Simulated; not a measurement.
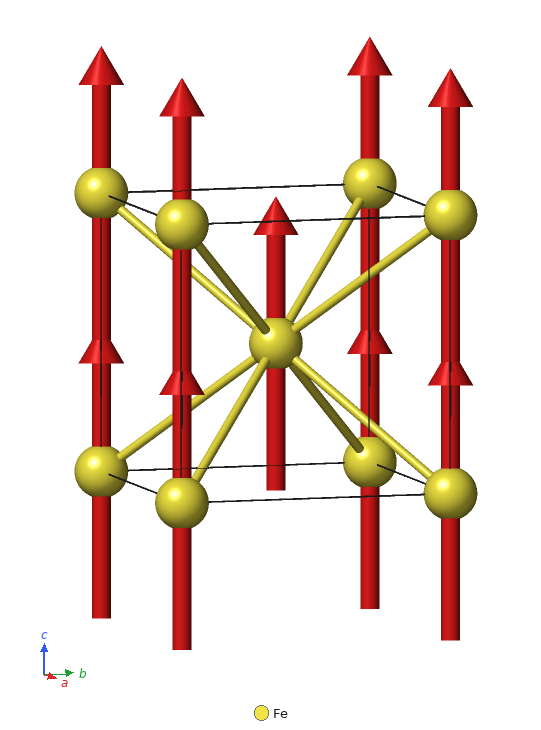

The figure gives a ball-and-stick picture of the atoms, viewed slightly off an axis. One simulation cell is framed, with atoms on its boundary repeated. Arrows are the site magnetic moments above 0.25 μB; longer means larger, and red and blue are up and down (without spin-orbit coupling the axis itself is arbitrary).

This is the state reached for Fe. Run with an electronic-structure code, DFT, PBE0, plane waves (420 eV) with PAW, scalar-relativistic and these settings: k-mesh 6×6×6, Fermi-Dirac smearing of 0.1 eV, collinear spins.

Which kind of magnetic order is this?

Ferromagnetic (within this cell). Site moments: 2 Fe +2.9 μB. The net spin moment of the whole cell is 5.4 μB, including what lies between the atoms and on sites without an arrow.

Origin of the cell: a measured structure from the Crystallography Open Database. Earlier steps of the study may have refined or changed the cell and positions. A calculation with the program used it as input.

Cost: the run behind this (2 atoms in its input) took 25 s of wall time on 4 threads (processor not recorded). The program was a development build.
